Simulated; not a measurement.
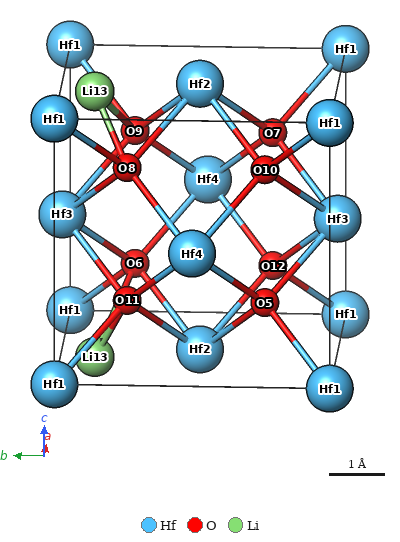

**Figure 1.** The input geometry (ball-and-stick view of the cell of the calculation, seen at an oblique angle; atoms are numbered from 1 in the order of the input).

**LiHf4O8 (charge +1): single-point calculation**

LiHf4O8 (defect cell, 13 atoms in the cell, total charge +1), computed with DFT PBEsol, scalar-relativistic, plane waves, PAW, PAW set soft_1, no spin polarisation.

The structure derives from an entry of the Crystallography Open Database. Figures and captions count atoms from 1; the log counts them from 0 in places.

### The program's output
```
Warning: at least one further symmetry operation maps every atom of the structure, as the run holds it, onto an atom to within 2.62e-5 (fractional), and is not used: no operation is sought that the atoms, as the run holds them, miss by more than 2.00e-5, twice crystal.symmetry.tolerance (1.0e-5). The run uses 1 unitary operations. The run imposes no operation that its atoms and lattice do not hold. Figures that only the operations left out would make equal are not made equal, and some can differ by far more than the structure misses those operations by: interpolated phonon frequencies and what the tetrahedron methods give by atom among them (crystal.symmetry.tolerance lists what is known). If the more symmetric structure is meant (of a frozen-density pass: in the run whose state it reads), write the positions to more decimals or symmetrise them. If the atoms are displaced on purpose, the operation is rightly left out
Warning: [file] the record states the generating functional pbe (its physics header spells it `PBE`), which answers neither for hamiltonian.xc's functional nor for the pbesol family's — results may be inconsistent (PPs are generated against a specific XC)
Warning: [file] the record states the generating functional pbe (its physics header spells it `PBE`), which answers neither for hamiltonian.xc's functional nor for the pbesol family's — results may be inconsistent (PPs are generated against a specific XC)
Warning: [file] the record states the generating functional pbe (its physics header spells it `PBE`), which answers neither for hamiltonian.xc's functional nor for the pbesol family's — results may be inconsistent (PPs are generated against a specific XC)
Engine: dft, aarch64-unknown-linux-gnu
Pseudopotentials: kind: paw
Pseudopotential: Hf, paw, valence charge 26, recommended cutoff 420 eV (normal), [file]
Pseudopotential: O, paw, valence charge 6, recommended cutoff 420 eV (normal), [file]
Pseudopotential: Li, paw, valence charge 3, recommended cutoff 420 eV (normal), [file]
Functional definition: PBEsol
  exchange = pbesol_x
  correlation = pbesol_c
Crystal: 13 atoms, lattice volume = 128.374 Å³
Basis set: ecut = 420 eV, 2517 PW (Γ), exchange–correlation on 72×72×72 points (8 copies of the dense FFT grid, shifted against one another)
Bands: 93, of which v1, the nominal top of the filled ones, is band 77 counted from 1 (76 counted from 0)
Symmetry: 1 space group operations
Space group: P1 (ITA 1), of the structure as read, at distance tolerance 5.0e-5 Å
k-points: 36 of 64 (time reversal used)
Non-local potential: Hf, projectors of the file, l = 0: 3, l = 1: 2, l = 2: 2, l = 3: 3
Non-local potential: O, projectors of the file, l = 0: 2, l = 1: 2, l = 2: 1
Non-local potential: Li, projectors of the file, l = 0: 3, l = 1: 2, l = 2: 1
PAW form: soft (Blöchl's): semilocal exchange-correlation on the pseudo side does not see the compensation charge
PAW frozen core: Hf, regenerated for the run's functional, and the local potential with it (the file was generated under x = pbe(κ = 0.804, μ = 0.2195149727645171), c = pbe(β = 0.06672455060314922))
PAW frozen core: O, regenerated for the run's functional, and the local potential with it (the file was generated under x = pbe(κ = 0.804, μ = 0.2195149727645171), c = pbe(β = 0.06672455060314922))
PAW one-centre angular grid: Hf, 590 points (default); XC on 64 Gauss nodes
PAW one-centre angular grid: O, 110 points (default); XC on 64 Gauss nodes
PAW one-centre angular grid: Li, 110 points (default); XC on 64 Gauss nodes
Initial density: superposition of atomic densities (chi_scale 0.1, normalization cell, long waves kept (reshape's long-wave potential 0.01 eV rms))
Initial wavefunctions: pseudopotential atomic-orbital guess
Functional: x = pbesol(κ = 0.804, μ = 0.12345679012345678), c = pbesol(β = 0.046)
SCF iter   1: F=—  HF=-67128.849555 eV  |F-HF|=—  |Δ(HF+E_count)|=         —  Δρ=1.42e-1  dr2=2.54e1  ethr=3.10e-3  ⟨swp⟩=6.0  Hψ=11152  notcnv=0  defer=46
preconditioner: auto → Resta (q_TF=auto, 2.812 Å⁻¹)  ε∞=4.9  [insulator: Δε(μ)=0.811 eV  Ē_g=19.900 eV  σ=0.050 eV  W_gap=1.00  n_scr=56 (ndim 8)  ℏωp=39.3 eV  f_vac=0.000  D(μ)=0.00/eV (n_scr^D=0)  ε∞_Penn≈4.9]
SCF iter   2: F=—  HF=-67121.937058 eV  |F-HF|=—  |Δ(HF+E_count)|=    6.91e0  Δρ=5.97e-2  dr2=4.49e0  ethr=3.10e-3  ⟨swp⟩=3.0  Hψ=7194  notcnv=0  defer=291
SCF iter   3: F=—  HF=-67120.205148 eV  |F-HF|=—  |Δ(HF+E_count)|=    1.73e0  Δρ=3.03e-2  dr2=1.33e0  ethr=2.91e-3  ⟨swp⟩=2.0  Hψ=5803  notcnv=0  defer=291
SCF iter   4: F=—  HF=-67119.875053 eV  |F-HF|=—  |Δ(HF+E_count)|=   3.30e-1  Δρ=1.15e-2  dr2=1.24e-1  ethr=8.61e-4  ⟨swp⟩=3.0  Hψ=6647  notcnv=0  defer=291
SCF iter   5: F=—  HF=-67119.944545 eV  |F-HF|=—  |Δ(HF+E_count)|=   6.95e-2  Δρ=5.82e-3  dr2=4.30e-2  ethr=8.03e-5  ⟨swp⟩=2.1  Hψ=5491  notcnv=0  defer=291
SCF iter   6: F=—  HF=-67119.919098 eV  |F-HF|=—  |Δ(HF+E_count)|=   2.54e-2  Δρ=1.44e-3  dr2=2.62e-3  ethr=2.79e-5  ⟨swp⟩=2.1  Hψ=6553  notcnv=0  defer=291
SCF iter   7: F=—  HF=-67119.921869 eV  |F-HF|=—  |Δ(HF+E_count)|=   2.77e-3  Δρ=7.69e-4  dr2=7.53e-4  ethr=1.70e-6  ⟨swp⟩=2.0  Hψ=5892  notcnv=0  defer=291
SCF iter   8: F=—  HF=-67119.922569 eV  |F-HF|=—  |Δ(HF+E_count)|=   7.00e-4  Δρ=6.47e-4  dr2=4.23e-4  ethr=4.89e-7  ⟨swp⟩=2.0  Hψ=5832  notcnv=0  defer=291
SCF iter   9: F=—  HF=-67119.922528 eV  |F-HF|=—  |Δ(HF+E_count)|=   4.10e-5  Δρ=1.10e-4  dr2=1.37e-5  ethr=2.75e-7  ⟨swp⟩=2.0  Hψ=5788  notcnv=0  defer=291
SCF iter  10: F=—  HF=-67119.922123 eV  |F-HF|=—  |Δ(HF+E_count)|=   4.04e-4  Δρ=5.38e-5  dr2=3.02e-6  ethr=8.90e-9  ⟨swp⟩=2.5  Hψ=5900  notcnv=0  defer=291
SCF iter  11: F=—  HF=-67119.922125 eV  |F-HF|=—  |Δ(HF+E_count)|=   1.48e-6  Δρ=1.88e-5  dr2=3.55e-7  ethr=1.96e-9  ⟨swp⟩=2.7  Hψ=5813  notcnv=0  defer=291
SCF iter  12: F=-67119.922125 eV  HF=-67119.922125 eV  |F-HF|=1.38e-8  |Δ(HF+E_count)|=   3.60e-7  Δρ=7.62e-6  dr2=6.38e-8  ethr=6.49e-11  ⟨swp⟩=20.6  Hψ=33963  notcnv=0
SCF 1 converged in 12 iterations: F = -67119.922125 eV  dr2 = 6.38e-8
  Residual-converged pass: ⟨swp⟩=1.0  Hψ=3493  notcnv=0  max |occ|·‖R‖ = 7.1e-9 eV (tolerance 1.0e-8 eV)  dr2=6.38e-8  dr2_onsite=1.26e-8  max |Δocc| = 0.0e0
  greatest PAW one-centre occupation: 1.001 electrons in one spin orbital (limit 2), on the Li atom at site 12 (counted from 0), in its partial waves of l = 0
```

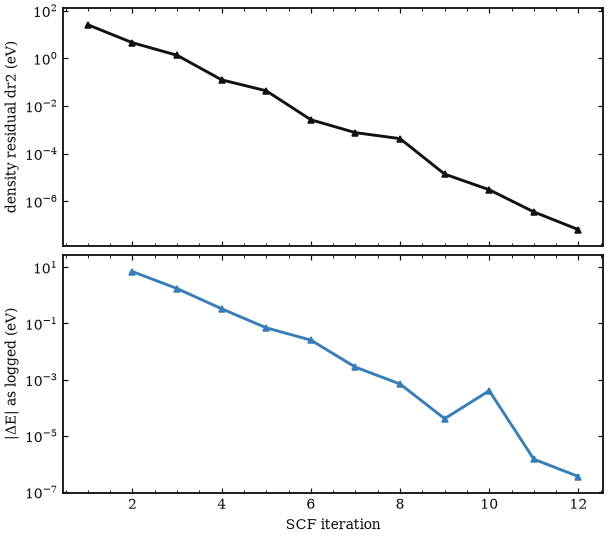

**Figure 2.** Convergence of the self-consistent field: density residual dr2 and size of the energy change against the SCF iteration. The residual falls at every step.

```
SCF converged after 12 iterations
Free energy (F): -67119.922125 eV
Harris-Foulkes:  -67119.922125 eV  (|F-HF|=1.38e-8)
Internal energy: -67119.922125 eV  (E = F + TS)
E sigma→0 (E₀):  -67119.922125 eV
Fermi energy:    16.818523 eV
--- Per-component energies (eV) ---
  E_band       = 59.591095
  E_kinetic    = 2983.633374
  E_local      = -27580.804243  (includes V_loc(G=0)·N_el)
  E_nonlocal   = 685.507659
  E_hartree    = 13170.505139
  E_xc         = -1627.341171
  E_vxc        = -1749.371971  (∫ρ·V_xc dr)
  E_paw        = -31591.249311  (= ΣΔE_a)
  E_vpaw       = -620.394010  (= ΣTr[D̂ρ^β])
  E_aug_tail   = 0.007093  (compensation charges beyond the density's cutoff)
  E_ewald      = -23165.467194
  E_core_change = 5.286528  (= ΣΔE_core)
  E_smearing   = -0.000000  (= −TS)
  E_closure    = 0.000000  (closes the sum)
  E_deformation_potential = 25.206982  (in the stress; not in F)
  Σ components = -67119.922125   (vs F -67119.922125, Δ=0.00e0)
--- Forces (eV/Å), atoms counted from 1 ---
  atom   1  Hf    -5.91385997    -2.56054675     0.00031649
  atom   2  Hf     2.56014209     5.91147249     0.00031653
  atom   3  Hf     1.15397712    -1.15376351    -0.00046575
  atom   4  Hf    -0.74989334     0.74978468    -0.00011367
  atom   5  O      0.26199109     0.42681582     0.40000636
  atom   6  O     -0.42664712    -0.26199240     0.39992619
  atom   7  O     -0.13750841     0.13756791    -0.19684094
  atom   8  O     -0.96834851     0.96860746     1.61793702
  atom   9  O     -0.42655527    -0.26194009    -0.39987734
  atom  10  O      0.26193875     0.42672394    -0.39995750
  atom  11  O     -0.96939457     0.96965374    -1.61973231
  atom  12  O     -0.13751189     0.13757136     0.19682959
  atom  13  Li     5.49170699    -5.48999140     0.00165513
  max |Σ_I F_I| component: 3.70e-5 eV/Å
--- Stress (GPa, compression-positive) ---
       21.083348       4.830361       0.000954
        4.830361      21.080049      -0.000955
        0.000954      -0.000955      16.902341
  P = ⅓ Tr σ = 19.6886 GPa (196.886 kbar)
--- Band table (eV; the first three rows and the last of 36) ---
  k-point 0: bands = ["-45.5964", "-45.5818", "-45.3755", "-45.3487", "-30.0327", "-14.6520", "-14.6495", "-14.5287", "-14.3461", "-14.2118", "-14.1911", "-14.1132", "-14.0868", "-14.0852", "-13.9800", "-13.9418", "-13.9373", "-3.4468", "-2.2325", "-1.8387", "-1.5985", "-1.1399", "-1.1041", "-1.0865", "-0.4440", "4.5262", "4.5272", "4.5440", "4.5447", "4.5466", "4.5469", "4.5851", "4.5859", "4.5996", "4.6157", "4.6344", "4.6372", "4.6375", "4.6538", "4.7654", "4.7661", "4.7772", "4.7783", "4.7799", "4.7803", "4.7813", "4.8024", "4.8102", "4.8161", "4.8191", "4.8326", "4.8332", "4.9731", "8.5861", "8.6785", "8.8240", "9.6304", "9.7214", "9.7300", "11.5747", "11.6517", "11.7902", "11.8524", "11.8619", "11.9234", "13.1181", "13.5951", "13.6802", "13.6962", "13.7067", "13.8068", "14.7379", "14.7487", "14.7828", "15.2521", "15.4001", "15.4222", "18.2148", "18.7844", "19.1921", "19.2695", "19.2965", "20.5949", "20.8403", "21.0311", "21.2394", "22.0276", "22.0452", "22.1312", "23.3610", "23.5824", "23.6046", "23.6074"]
  k-point 1: bands = ["-45.5962", "-45.5818", "-45.3756", "-45.3488", "-30.0330", "-14.6247", "-14.6215", "-14.4604", "-14.3232", "-14.2118", "-14.1923", "-14.1397", "-14.1338", "-14.1026", "-14.0429", "-13.9520", "-13.9428", "-3.1878", "-2.2336", "-1.7508", "-1.5275", "-1.3591", "-1.2031", "-1.1129", "-0.6248", "4.5268", "4.5281", "4.5385", "4.5457", "4.5467", "4.5474", "4.5857", "4.5859", "4.6001", "4.6127", "4.6348", "4.6380", "4.6386", "4.6624", "4.7640", "4.7655", "4.7732", "4.7745", "4.7793", "4.7796", "4.7797", "4.7912", "4.8086", "4.8148", "4.8177", "4.8311", "4.8312", "4.9189", "8.9453", "9.0321", "9.3871", "9.8673", "9.8911", "10.3503", "11.0977", "11.2185", "11.2954", "11.3379", "12.0436", "12.1206", "12.6651", "13.4829", "13.6134", "13.6146", "13.7160", "14.1332", "14.1427", "14.3127", "14.7688", "14.7909", "15.2371", "15.3081", "18.4460", "19.1741", "19.5978", "19.6469", "19.6522", "20.4173", "20.8245", "20.8730", "21.9456", "22.1604", "22.2197", "22.9130", "23.1901", "23.2084", "23.4404", "23.7272"]
  k-point 2: bands = ["-45.5959", "-45.5818", "-45.3758", "-45.3488", "-30.0332", "-14.5982", "-14.5851", "-14.3321", "-14.2714", "-14.2247", "-14.2199", "-14.2115", "-14.1933", "-14.1560", "-14.0682", "-13.9631", "-13.9483", "-2.6725", "-2.4765", "-1.6709", "-1.6215", "-1.3710", "-1.3519", "-0.9870", "-0.9518", "4.5274", "4.5290", "4.5332", "4.5467", "4.5468", "4.5478", "4.5859", "4.5863", "4.6006", "4.6093", "4.6352", "4.6387", "4.6398", "4.6751", "4.7626", "4.7649", "4.7654", "4.7708", "4.7772", "4.7788", "4.7792", "4.7864", "4.8070", "4.8135", "4.8163", "4.8291", "4.8297", "4.8678", "9.4942", "9.7865", "10.0301", "10.0535", "10.5641", "10.5645", "10.5737", "10.6023", "10.9577", "11.3170", "11.9262", "11.9861", "12.7259", "12.7772", "12.7846", "12.8054", "13.6737", "13.7553", "14.5851", "14.6224", "14.6240", "14.6832", "15.1570", "15.2176", "18.6793", "19.6526", "19.9190", "20.1255", "20.1680", "20.3354", "20.4204", "20.6276", "22.4034", "22.5383", "22.5695", "22.6482", "22.8538", "23.5169", "23.6413", "23.9048"]
  k-point 35: bands = ["-45.5906", "-45.5871", "-45.3747", "-45.3499", "-30.0349", "-14.6879", "-14.4997", "-14.4746", "-14.4554", "-14.4401", "-14.1068", "-14.1044", "-14.0413", "-14.0365", "-13.9981", "-13.9491", "-13.9333", "-2.6366", "-2.4045", "-2.1573", "-2.1136", "-1.0434", "-1.0153", "-1.0018", "-0.9819", "4.5150", "4.5275", "4.5423", "4.5433", "4.5521", "4.5635", "4.5870", "4.5937", "4.6018", "4.6136", "4.6275", "4.6305", "4.6439", "4.6483", "4.7674", "4.7703", "4.7730", "4.7790", "4.7793", "4.7829", "4.7862", "4.8093", "4.8140", "4.8142", "4.8186", "4.8316", "4.8331", "4.8423", "10.2868", "10.5581", "10.7026", "10.7140", "10.8481", "10.8942", "10.9471", "10.9896", "11.8534", "11.9182", "12.1095", "12.2084", "12.6496", "12.6647", "12.7034", "12.7077", "13.3108", "13.3582", "13.4288", "13.4951", "13.5177", "13.5579", "13.5918", "13.6078", "18.7288", "19.7183", "19.7939", "19.9776", "20.0569", "20.1127", "20.1716", "20.1776", "22.3265", "22.3599", "22.4290", "22.5894", "23.4177", "24.4995", "24.5090", "24.5348"]
```

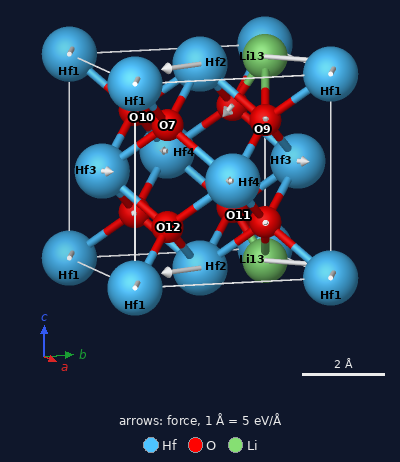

**Figure 3.** Forces on the atoms as white arrows (ball-and-stick view of the cell of the calculation, seen slightly off an axis; atoms are numbered from 1 in the order of the input); the smallest are left out. The largest act on Li13 (7.77 eV/Å); Hf1, Hf2 (6.44 eV/Å). The geometry is not a stationary point of this energy.

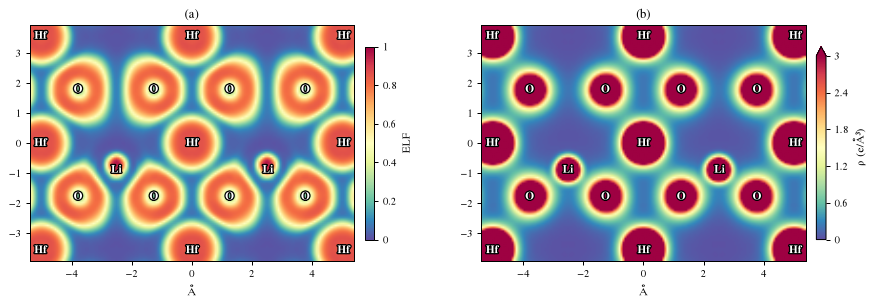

**Figure 4.** (a) ELF; (b) valence pseudo-density on the (11̄0) plane of the calculation cell. Atoms in the plane: Hf, O and Li. Li–O (1.54 Å): ρ at the midpoint is about 1 e/Å³; the ELF is about 0.65 at the midpoint. Hf–O (2.18 Å): ρ at the midpoint is about 0.56 e/Å³; the ELF peaks at about 0.85 in the valence shell of O, 0.6 Å from its nucleus, and drops to about 0.20 between the two atoms. Away from the nuclei the density in this plane falls to 0.02 e/Å³ at its lowest. The strong features right at Hf and Li lie inside the PAW spheres (semicore, d or f shells) and say nothing about bonding. In a PAW calculation such maps are meaningful between the atoms, not at the nuclei.

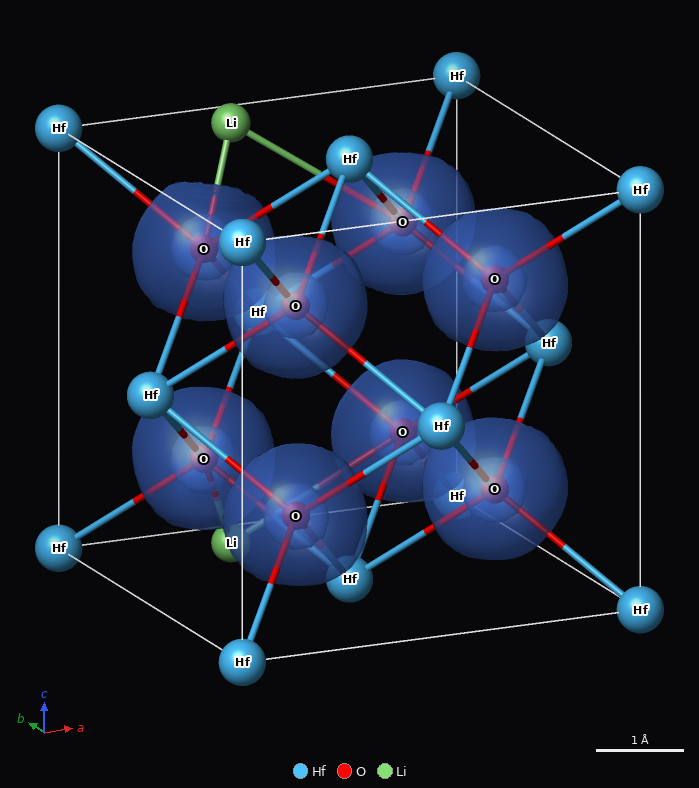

**Figure 5.** Isosurface of the ELF at 0.7 (blue), seen at an oblique angle. Core shells and regions of very low density are left out. Sticks mark near contacts. The outline is the calculation cell. Profiles from the grid: Li–O (1.54 Å): the ELF is about 0.65 at the midpoint. Hf–O (2.18 Å): the ELF peaks at about 0.85 in the valence shell of O, 0.6 Å from its nucleus, and drops to about 0.20 between the two atoms.

This output came from the following input.

### The input
```yaml
crystal:
  lattice:
    - [5.0445920069, 0.0, 0.0]
    - [0.0, -5.0445920069, 0.0]
    - [0.0, 0.0, -5.0445920069]
  atoms:
    - { symbol: Hf, position: [0.0, 1.0, 1.0] }
    - { symbol: Hf, position: [0.5, 0.5, 1.0] }
    - { symbol: Hf, position: [0.5, 1.0, 0.5] }
    - { symbol: Hf, position: [0.0, 0.5, 0.5] }
    - { symbol: O, position: [0.25, 0.25, 0.25] }
    - { symbol: O, position: [0.75, 0.75, 0.25] }
    - { symbol: O, position: [0.75, 0.25, 0.75] }
    - { symbol: O, position: [0.25, 0.75, 0.75] }
    - { symbol: O, position: [0.75, 0.75, 0.75] }
    - { symbol: O, position: [0.25, 0.25, 0.75] }
    - { symbol: O, position: [0.25, 0.75, 0.25] }
    - { symbol: O, position: [0.75, 0.25, 0.25] }
    - { symbol: Li, position: [1.3749857925, 0.8750142075, 1.0000142075] }
total_charge: 1
basis:
  ecutwfc: 420
kpoints:
  mp_grid: { grid: [4, 4, 4] }
hamiltonian:
  xc: pbesol
  pseudopotentials: { kind: paw, paw: { folder: soft_1 } }
scf:
  occupations: { method: gaussian, width: 0.05 }
output:
  forces: true
  stress: true
  eigenvalues: true
  write_density: true
  write_potential: true
  elf: true
  volumetric_format: npy
```

Command:
```bash
dft run input.yaml --threads 4 --pin off --max-ram 8192MiB --backend cpu --events-out ev --progress --plain --runs-dir out
```

### Results in brief

```json
{"quantity": "outcome", "value": "converged"}
{"quantity": "electrons treated", "value": "154"}
{"quantity": "free energy", "value": "−67119.9221 eV"}
{"quantity": "Fermi energy", "value": "16.819 eV"}
{"quantity": "gap on the k-point mesh", "value": "2.79 eV"}
{"quantity": "pressure", "value": "19.69 GPa"}
{"quantity": "largest force (length of the vector)", "value": "7.765 eV/Å"}
{"quantity": "hardware", "value": "4 threads of Arm Neoverse V1, 24 GiB of memory available, shared host"}
{"quantity": "wall time", "value": "25 s (CPU time 96 s)"}
{"quantity": "peak memory", "value": "0.7 GiB"}
```

### Remarks

Notes on the run: the PAW datasets were made with another functional. Spin–orbit coupling is left out, which matters for Hf.
